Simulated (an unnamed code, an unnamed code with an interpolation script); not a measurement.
# G0W0 band structure of CaTiO3 (I4/mcm)

G0W0 gives levels on a mesh alone; what do the bands of CaTiO3 (I4/mcm) look like between the points?

Main program and level: unnamed code; LDA, Wannier functions and G0W0, plane waves, PAW.

## 1. Starting point

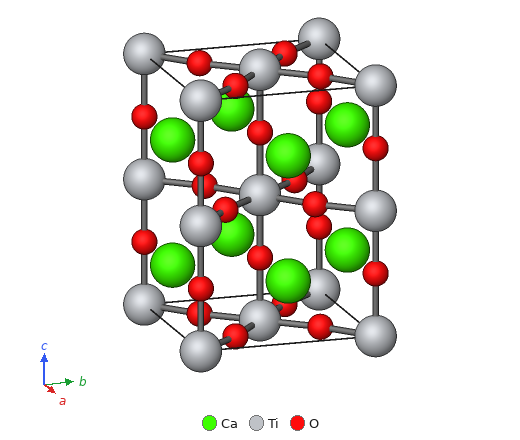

Start, viewed slightly off an axis; calcium green, titanium light grey, oxygen red. This picture shows the conventional cell, with its axes. Some periodic images of atoms are drawn too.

The cell and positions come from the Crystallography Open Database and are kept as given unless a step says otherwise.

## 2. LDA bands

The cheap functional maps the bands first; the places of the edges decide which points the dearer methods must see.

This step: DFT, LDA, plane waves, PAW; PAW set soft_1.

File input.yaml:

```yaml
crystal:
  lattice:
    - [-2.7492, 2.7492, 3.8914]
    - [2.7492, -2.7492, 3.8914]
    - [2.7492, 2.7492, -3.8914]
  atoms:
    - { symbol: Ca, position: [0.75, 0.25, 0.5] }
    - { symbol: Ca, position: [0.25, 0.75, 0.5] }
    - { symbol: Ti, position: [0.0, 0.0, 0.0] }
    - { symbol: Ti, position: [0.5, 0.5, 0.0] }
    - { symbol: O, position: [0.25, 0.25, 0.0] }
    - { symbol: O, position: [0.75, 0.75, 0.0] }
    - { symbol: O, position: [0.7284, 0.2284, 0.9568] }
    - { symbol: O, position: [0.2284, 0.2716, 0.5] }
    - { symbol: O, position: [0.2716, 0.7716, 0.0432] }
    - { symbol: O, position: [0.7716, 0.7284, 0.5] }
kpoints:
  mp_grid: { grid: [4, 4, 4] }
  band_path:
    path:
      - [[0.0, 0.0, 0.0], [0.0, 0.0, 0.5], [0.25, 0.25, 0.25], [0.0, 0.5, 0.0], [0.0, 0.0, 0.0], [0.5, 0.5, -0.5], [0.37477884, 0.62522116, -0.37477884]]
      - [[-0.37477884, 0.37477884, 0.37477884], [0.0, 0.0, 0.0]]
      - [[0.0, 0.0, 0.5], [-0.24955767, 0.24955767, 0.5]]
      - [[0.5, 0.5, -0.24955767], [0.5, 0.5, -0.5]]
    npoints: 10
hamiltonian:
  xc: lda
  pseudopotentials: { kind: paw, paw: { folder: soft_1 }, xc_functional: pbe }
scf:
  occupations: { method: fermi_dirac, width: 0.02 }
  n_extra_bands: 62
output:
  eigenvalues: true
  fatbands: true
  write_density: true
  write_potential: true
  elf: true
  volumetric_format: npy
```

Started as:

```console
$ dft run input.yaml --threads 3 --pin off --max-ram 92160MiB --backend cuda --events-out ev --progress --plain --runs-dir out --devices 1 --max-vram 13GiB
```

Numbers of over 12 decimals in the logs are rounded to 6 here.

Log:

```text
scf.n_extra_bands = 62 over 40 filled bands (N_el = 80.0): the run solves 102 bands
GPUs: using 1 of 1 available (devices: 1).
Engine: dft, x86_64-unknown-linux-gnu
Pseudopotentials: kind: paw
Pseudopotential: Ca, paw, valence charge 10, recommended cutoff 420 eV (normal), soft_1/Ca.paw
Pseudopotential: Ti, paw, valence charge 12, recommended cutoff 420 eV (normal), soft_1/Ti.paw
Pseudopotential: O, paw, valence charge 6, recommended cutoff 420 eV (normal), soft_1/O.paw
Functional definition: SPW92
  exchange = slater_x
  correlation = pw_c
device memory: the entry about to start is reckoned to put 5.6 GiB on a device that reports 20.1 GiB free (of which the cap on the GPU budget leaves the run 13.0 GiB)
GPU FFT provider: cuFFT
GPU libraries: cuBLAS 13.8.2, cuFFT 12.4.0, cuSOLVER 12.3.4
Crystal: 10 atoms, lattice volume = 117.646 Å³
Basis set: ecut = 420 eV, 2277 PW (Γ)
Bands: 102, of which v1, the nominal top of the filled ones, is band 40 counted from 1 (39 counted from 0)
Symmetry: 16 space group operations
Space group: I4/mcm (ITA 140), of the structure as read, at distance tolerance 4.9e-5 Å
k-points: 13 of 64
Non-local potential: Ca, projectors of the file, l = 0: 3, l = 1: 2, l = 2: 2
Non-local potential: Ti, projectors of the file, l = 0: 3, l = 1: 2, l = 2: 3, l = 3: 1
Non-local potential: O, projectors of the file, l = 0: 2, l = 1: 2, l = 2: 1
PAW form: soft (Blöchl's): semilocal exchange-correlation on the pseudo side does not see the compensation charge
PAW frozen core: Ca, regenerated for the run's functional, and the local potential with it (the file was generated under x = pbe(κ = 0.804, μ = 0.219515), c = pbe(β = 0.066725))
PAW frozen core: Ti, regenerated for the run's functional, and the local potential with it (the file was generated under x = pbe(κ = 0.804, μ = 0.219515), c = pbe(β = 0.066725))
PAW frozen core: O, regenerated for the run's functional, and the local potential with it (the file was generated under x = pbe(κ = 0.804, μ = 0.219515), c = pbe(β = 0.066725))
PAW one-centre angular grid: Ca, 110 points (default); XC on 64 Gauss nodes
PAW one-centre angular grid: Ti, 590 points (default); XC on 64 Gauss nodes
PAW one-centre angular grid: O, 110 points (default); XC on 64 Gauss nodes
Initial density: superposition of atomic densities (chi_scale 0.1, normalization cell, long waves kept (reshape's long-wave potential 0.00 eV rms))
Initial wavefunctions: pseudopotential atomic-orbital guess
GPU buffer pool allocated for 64000 grid points (all kernels)
GPU transforms: local potential and band sums: pruned to the plane-wave sphere, on 40×40×40
Functional: x = slater, c = lda
SCF iter   1: F=—  HF=-11795.365282 eV  |F-HF|=—  |Δ(HF+E_count)|=         —  Δρ=5.79e-2  dr2=3.33e0  ethr=3.10e-3  ⟨swp⟩=5.9  Hψ=6711  notcnv=0  defer=268
preconditioner: auto → Resta (q_TF=auto, 2.558 Å⁻¹)  ε∞=2.2  [insulator: Δε(μ)=1.818 eV  Ē_g=24.308 eV  σ=0.020 eV  W_gap=1.00  n_scr=26 (ndim 8)  ℏωp=26.5 eV  f_vac=0.000  D(μ)=0.00/eV (n_scr^D=0)  ε∞_Penn≈2.2]
SCF iter   2: F=—  HF=-11794.511288 eV  |F-HF|=—  |Δ(HF+E_count)|=   8.54e-1  Δρ=2.38e-2  dr2=5.75e-1  ethr=3.10e-3  ⟨swp⟩=2.0  Hψ=1671  notcnv=0  defer=720
SCF iter   3: F=—  HF=-11794.455018 eV  |F-HF|=—  |Δ(HF+E_count)|=   5.63e-2  Δρ=7.54e-3  dr2=5.89e-2  ethr=7.19e-4  ⟨swp⟩=3.0  Hψ=1326  notcnv=0  defer=725
SCF iter   4: F=—  HF=-11794.451936 eV  |F-HF|=—  |Δ(HF+E_count)|=   3.08e-3  Δρ=7.00e-4  dr2=5.78e-4  ethr=7.36e-5  ⟨swp⟩=2.4  Hψ=911  notcnv=0  defer=725
SCF iter   5: F=—  HF=-11794.451539 eV  |F-HF|=—  |Δ(HF+E_count)|=   3.97e-4  Δρ=9.55e-5  dr2=8.00e-6  ethr=7.23e-7  ⟨swp⟩=2.0  Hψ=1106  notcnv=0  defer=725
SCF iter   6: F=—  HF=-11794.451691 eV  |F-HF|=—  |Δ(HF+E_count)|=   1.53e-4  Δρ=1.83e-5  dr2=3.07e-7  ethr=1.00e-8  ⟨swp⟩=2.0  Hψ=1436  notcnv=0  defer=725
SCF iter   7: F=-11794.451691 eV  HF=-11794.451691 eV  |F-HF|=1.99e-9  |Δ(HF+E_count)|=   6.36e-8  Δρ=3.38e-6  dr2=1.01e-8  ethr=1.25e-10  ⟨swp⟩=10.8  Hψ=8105  notcnv=0
SCF 1 converged in 7 iterations: F = -11794.451691 eV  dr2 = 1.01e-8
[...]
device memory: the entry about to start is reckoned to put 4.2 GiB on a device that reports 32.4 GiB free (of which the cap on the GPU budget leaves the run 13.0 GiB)
NSCF: frozen V_eff on 94 k-points
SCF converged after 7 iterations
Free energy (F): -11794.451691 eV
Harris-Foulkes:  -11794.451691 eV  (|F-HF|=1.99e-9)
Internal energy: -11794.451691 eV  (E = F + TS)
E sigma→0 (E₀):  -11794.451691 eV
Fermi energy:    9.476446 eV
--- Per-component energies (eV) ---
  E_band       = -604.749494
  E_kinetic    = 2065.541825
  E_local      = -5075.959363  (includes V_loc(G=0)·N_el)
  E_nonlocal   = 633.336275
  E_hartree    = 1838.812861
  E_xc         = -907.897483
  E_vxc        = -1152.739238  (∫ρ·V_xc dr)
  E_paw        = -4537.161381  (= ΣΔE_a)
  E_vpaw       = -752.555265  (= ΣTr[D̂ρ^β])
  E_aug_tail   = 0.004602  (compensation charges beyond the density's cutoff)
  E_ewald      = -5812.928791
  E_core_change = 1.799762  (= ΣΔE_core)
  E_smearing   = -0.000000  (= −TS)
  E_closure    = 0.000000  (closes the sum)
  Σ components = -11794.451691   (vs F -11794.451691, Δ=0.00e0)
--- Band table (eV; the first three rows and the last of 13) ---
  k-point 0: bands = [... 36 lower, 8.1420, 8.4158, 8.5408, 8.5408, 10.4056, 10.4056, 10.4116, 12.6603, ... 58 higher]
  k-point 1: bands = [... 36 lower, 7.8732, 7.9309, 7.9367, 8.5254, 10.4743, 11.4458, 11.4696, 12.5029, ... 58 higher]
  k-point 2: bands = [... 36 lower, 6.8566, 7.8421, 7.8563, 8.4874, 10.5557, 12.2753, 12.2882, 12.2927, ... 58 higher]
  k-point 12: bands = [... 36 lower, 6.8432, 7.8869, 7.8869, 8.4261, 10.5847, 12.2445, 12.2445, 12.4366, ... 58 higher]
```

Wall time 33 s (1 × NVIDIA H100 80GB HBM3 (shared by 6 runs) with 3 threads of AMD EPYC 7R13 (Zen 3), shared host); peak memory 1 GiB; 85 s of CPU time.

This step gave:

```
filled bands         : 40
gap                  : 1.861 eV
valence top at       : k = (0.000, 0.000, 0.100)
conduction bottom at : Γ
least direct gap     : 1.865 eV
```

The gap is indirect, with the least direct gap 0.003 eV higher.

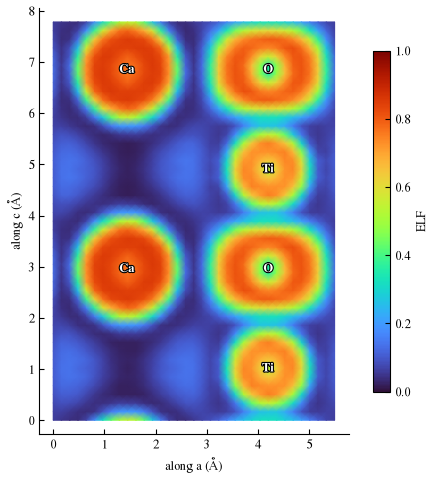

ELF in the ac plane of the conventional cell at fractional y = 0.000, with atoms of Ca and Ti and O within 0.2 Å of it. It is the smooth field of the valence electrons, not physical close to the nuclei. The map starts off the cell's origin, so that atoms lie inside it.

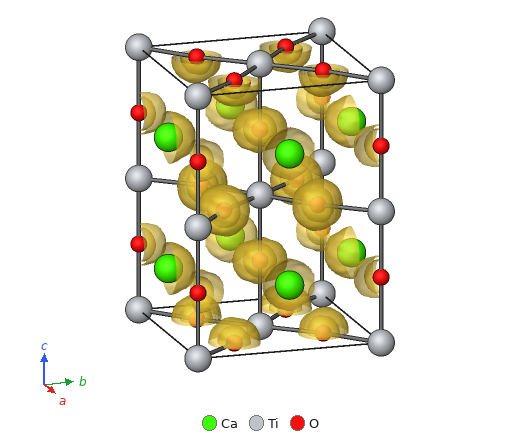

Surface of ELF = 0.78.

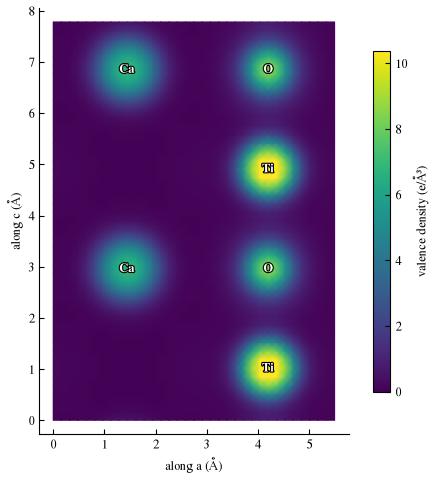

Valence density in the ac plane of the conventional cell at fractional y = 0.000, with atoms of Ca and Ti and O within 0.2 Å of it. It is the smooth field of the valence electrons, not physical close to the nuclei. The map starts off the cell's origin, so that atoms lie inside it.

## 3. Wannier functions (O:2p Ti:3d) on 8×8×8

Localised functions give a small Hamiltonian that interpolates between mesh points at no cost.

This step: maximally localised Wannier functions, LDA, plane waves, PAW; PAW set soft_1.

input.yaml, the sections that differ from step 2:

```yaml
kpoints:
  mp_grid: { grid: [4, 4, 4] }
scf:
  occupations: { method: fixed }
  n_extra_bands: 62
output:
  wannier:
    kmesh: [8, 8, 8]
    projections: [{ species: O, l: p, shell: 2 }, { species: Ti, l: d, shell: 3 }]
    minimise: true
    write_hr: true
    seedname: w
    conv_tol: 1.0e-06
    max_iter: 20000
    stability_check: false
    disentanglement:
      window: [3.58, 17.45]
      frozen_window: [3.58, 13.31]
      conv_tol: 1.0e-08
# crystal, hamiltonian: as in step 2
```

Log:

```text
[...]
GPUs: using 1 of 1 available (devices: 1).
[...]
GPU FFT provider: cuFFT
GPU libraries: cuBLAS 13.8.2, cuFFT 12.4.0, cuSOLVER 12.3.4
Crystal: 10 atoms, lattice volume = 117.646 Å³
Basis set: ecut = 420 eV, 2277 PW (Γ)
Bands: 102, of which v1, the nominal top of the filled ones, is band 40 counted from 1 (39 counted from 0)
Symmetry: 16 space group operations
[...]
k-points: 13 of 64
[...]
GPU buffer pool allocated for 64000 grid points (all kernels)
[...]
SCF iter   1: F=—  HF=-11795.365257 eV  |F-HF|=—  |Δ(HF+E_count)|=         —  Δρ=5.80e-2  dr2=3.35e0  ethr=3.10e-3  ⟨swp⟩=4.0  Hψ=5003  notcnv=0  defer=730
[...]
SCF iter  10: F=-11794.451691 eV  HF=-11794.451691 eV  |F-HF|=1.02e-9  |Δ(HF+E_count)|=   9.43e-9  Δρ=1.05e-6  dr2=1.38e-9  ethr=2.82e-11  ⟨swp⟩=1.0  Hψ=2214  notcnv=0
SCF 1 converged in 10 iterations: F = -11794.451691 eV  dr2 = 1.38e-9
[...]
NSCF: frozen V_eff on 13 k-points
the band table was solved once the SCF had ended and its energy, with any forces and stress, was formed, with the checks that follow a solve (4771 applications of the Hamiltonian). They found nothing against the state; the energy, forces and stress were not computed again (output.eigenvalues in the input reference)
[...]
the Wannier pass solved 63 of the 512 points of its mesh, and has the states at the others by symmetry: states obtained by the crystal's operations at points that were solved too leave a residual of 3.30e-13 eV (read by the count's bands and the next), within 6.67e-6 eV
SCF converged after 10 iterations
Free energy (F): -11794.451691 eV
[...]
Internal energy: -11794.451691 eV  (E = F + TS)
E sigma→0 (E₀):  -11794.451691 eV
Fermi energy:    8.540803 eV
[...]
--- Band table (eV; the first three rows and the last of 13) ---
  k-point 0: bands = [... 36 lower, 8.1421, 8.4159, 8.5408, 8.5408, 10.4056, 10.4056, 10.4117, 12.6604, ... 58 higher]
  k-point 1: bands = [... 36 lower, 7.8732, 7.9309, 7.9367, 8.5255, 10.4744, 11.4458, 11.4697, 12.5030, ... 58 higher]
  k-point 2: bands = [... 36 lower, 6.8566, 7.8421, 7.8563, 8.4874, 10.5557, 12.2754, 12.2883, 12.2928, ... 58 higher]
  k-point 12: bands = [... 36 lower, 6.8432, 7.8869, 7.8869, 8.4261, 10.5847, 12.2446, 12.2446, 12.4367, ... 58 higher]
Wannier search: line search 1 of at most 20000: gauge-dependent spread (as the search counts it) 0.8857842 Å², largest recent change 7.1e-2 Å² against conv_tol 1.0e-6 Å², 0 stops escaped
```

It took 38 s on 1 × NVIDIA H100 80GB HBM3 (shared by 6 runs) with 3 threads; peak memory 2.1 GiB; 60 s of CPU time.

Numbers from this step:

```
gauge-invariant spread     : 25.55 Å²
diagonal spread            : 1.07e-4 Å²
off-diagonal spread        : 0.5418 Å²
total spread               : 26.09 Å²
least projectability       : 0.2126
localisation steps         : 57
disentanglement steps      : 135
r.m.s. interpolation error : 2.27e-4 eV
r.m.s. error near the gap  : 2.96e-4 eV
```

Near the gap the model misses directly solved bands by 0.3 meV r.m.s. and by 5 meV at most in the window tested. This tests the starting bands, not the corrections carried with them.

Wannier functions, by row:

| function | x (Å) | y (Å) | z (Å) | spread (Å²) | nearest atom | distance (Å) |
| --- | --- | --- | --- | --- | --- | --- |
| 1 | 0 | 0 | 1.946 | 0.749 | O5 | 0 |
| 2 | 0 | 0 | 1.946 | 0.987 | O5 | 0 |
| 3 | 0 | 0 | 1.946 | 0.987 | O5 | 0 |
| 4 | 0 | 0 | 5.837 | 0.749 | O6 | 0 |
| 5 | 0 | 0 | 5.837 | 0.987 | O6 | 0 |
| 6 | 0 | 0 | 5.837 | 0.987 | O6 | 0 |
| 7 | 1.244 | 3.994 | 0 | 0.995 | O7 | 0.016 |
| 8 | 1.242 | 3.998 | 0 | 0.872 | O7 | 0.015 |
| 9 | 1.249 | 3.992 | 0 | 0.872 | O7 | 0.015 |
| 10 | 1.505 | 1.244 | 0 | 0.995 | O8 | 0.016 |
| 11 | 1.507 | 1.249 | 0 | 0.872 | O8 | 0.015 |
| 12 | 1.5 | 1.242 | 0 | 0.872 | O8 | 0.015 |
| 13 | 1.505 | -1.244 | 3.891 | 0.995 | O9 | 0.016 |
| 14 | 1.507 | -1.249 | 3.891 | 0.872 | O9 | 0.015 |
| 15 | 1.5 | -1.242 | 3.891 | 0.872 | O9 | 0.015 |
| 16 | 1.244 | 1.505 | 3.891 | 0.995 | O10 | 0.016 |
| 17 | 1.242 | 1.5 | 3.891 | 0.872 | O10 | 0.015 |
| 18 | 1.249 | 1.507 | 3.891 | 0.872 | O10 | 0.015 |
| 19 | 0 | 0 | 0 | 0.756 | Ti3 | 0 |
| 20 | 0 | 0 | 0 | 1.033 | Ti3 | 0 |
| 21 | 0 | 0 | 0 | 1.033 | Ti3 | 0 |
| 22 | 0 | 0 | 0 | 1.035 | Ti3 | 0 |
| 23 | 0 | 0 | 0 | 0.986 | Ti3 | 0 |
| 24 | 0 | 0 | 3.891 | 0.756 | Ti4 | 0 |
| 25 | 0 | 0 | 3.891 | 1.033 | Ti4 | 0 |
| 26 | 0 | 0 | 3.891 | 1.033 | Ti4 | 0 |
| 27 | 0 | 0 | 3.891 | 1.035 | Ti4 | 0 |
| 28 | 0 | 0 | 3.891 | 0.986 | Ti4 | 0 |

Frozen up to 4.76 eV; above it the model need not follow the bands. The electronic bands at the labelled points (eV, zero at the valence-band top):

| point | band 37 | band 38 | band 39 | band 40 | band 41 | band 42 | band 43 | band 44 |
| --- | --- | --- | --- | --- | --- | --- | --- | --- |
| Γ | -0.40 | -0.13 | 0.00 | 0.00 | 1.86 | 1.86 | 1.87 | 4.12 |
| X | -1.69 | -0.70 | -0.69 | -0.06 | 2.01 | 3.73 | 3.74 | 3.75 |
| P | -1.29 | -1.29 | -0.64 | -0.64 | 2.99 | 2.99 | 3.75 | 3.75 |
| N | -0.85 | -0.85 | -0.58 | -0.58 | 3.30 | 3.30 | 3.36 | 3.36 |
| Γ | -0.40 | -0.13 | 0.00 | 0.00 | 1.86 | 1.86 | 1.87 | 4.12 |
| M | -1.70 | -0.66 | -0.66 | -0.12 | 2.04 | 3.70 | 3.70 | 3.89 |
| S | -1.43 | -1.20 | -0.92 | -0.31 | 2.58 | 3.49 | 3.55 | 3.84 |
| jump to S0 | -1.43 | -1.20 | -0.92 | -0.31 | 2.58 | 3.49 | 3.55 | 3.84 |
| Γ | -0.40 | -0.13 | 0.00 | 0.00 | 1.86 | 1.86 | 1.87 | 4.12 |
| jump to X | -1.69 | -0.70 | -0.69 | -0.06 | 2.01 | 3.73 | 3.74 | 3.75 |
| R | -1.30 | -1.27 | -0.64 | -0.63 | 2.96 | 3.00 | 3.71 | 3.82 |
| jump to G | -1.30 | -1.27 | -0.64 | -0.63 | 2.96 | 3.00 | 3.71 | 3.82 |
| M | -1.70 | -0.66 | -0.66 | -0.12 | 2.04 | 3.70 | 3.70 | 3.89 |

The same for Kohn-Sham, solved directly:

| point | band 37 | band 38 | band 39 | band 40 | band 41 | band 42 | band 43 | band 44 |
| --- | --- | --- | --- | --- | --- | --- | --- | --- |
| Γ | -0.40 | -0.13 | 0.00 | 0.00 | 1.86 | 1.86 | 1.87 | 4.12 |
| X | -1.69 | -0.70 | -0.69 | -0.06 | 2.01 | 3.73 | 3.74 | 3.75 |
| P | -1.29 | -1.29 | -0.64 | -0.64 | 2.99 | 2.99 | 3.75 | 3.75 |
| N | -0.85 | -0.85 | -0.58 | -0.58 | 3.30 | 3.30 | 3.36 | 3.36 |
| Γ | -0.40 | -0.13 | 0.00 | 0.00 | 1.86 | 1.86 | 1.87 | 4.12 |
| M | -1.70 | -0.66 | -0.66 | -0.12 | 2.04 | 3.70 | 3.70 | 3.89 |
| S | -1.43 | -1.20 | -0.92 | -0.31 | 2.58 | 3.49 | 3.55 | 3.84 |
| S0 | -1.43 | -1.20 | -0.92 | -0.31 | 2.58 | 3.49 | 3.55 | 3.84 |
| Γ | -0.40 | -0.13 | 0.00 | 0.00 | 1.86 | 1.86 | 1.87 | 4.12 |
| X | -1.69 | -0.70 | -0.69 | -0.06 | 2.01 | 3.73 | 3.74 | 3.75 |
| R | -1.30 | -1.27 | -0.64 | -0.63 | 2.96 | 3.00 | 3.71 | 3.82 |
| G | -1.30 | -1.27 | -0.64 | -0.63 | 2.96 | 3.00 | 3.71 | 3.82 |
| M | -1.70 | -0.66 | -0.66 | -0.12 | 2.04 | 3.70 | 3.70 | 3.89 |

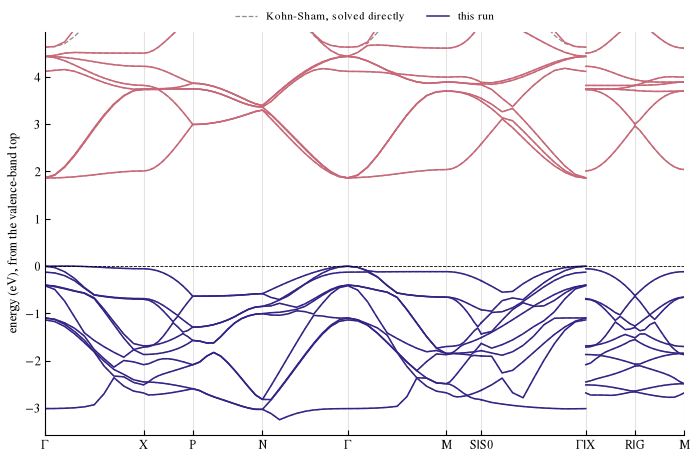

Electronic bands along the path; lines of filled and empty bands in two colours; dashed: Kohn-Sham, solved directly.

(Part 1 of 2 ends here.)

[Paths, hosts, dates, memory and timing lines, banners, echoed tables and standing remarks are left out of the program output.]

[Logs are printed without paths, hosts, clocks, repeated set-up lines and the standing remarks that a program may print on its own settings, such as how far it seeks lower states.]

[Runs of the session that timed out or met a known fault of the program may be left out.]

[Hosts, paths, dates, database ids (printed as entryN), source tags and the programs' standing remarks are cut or masked in the printed files.]
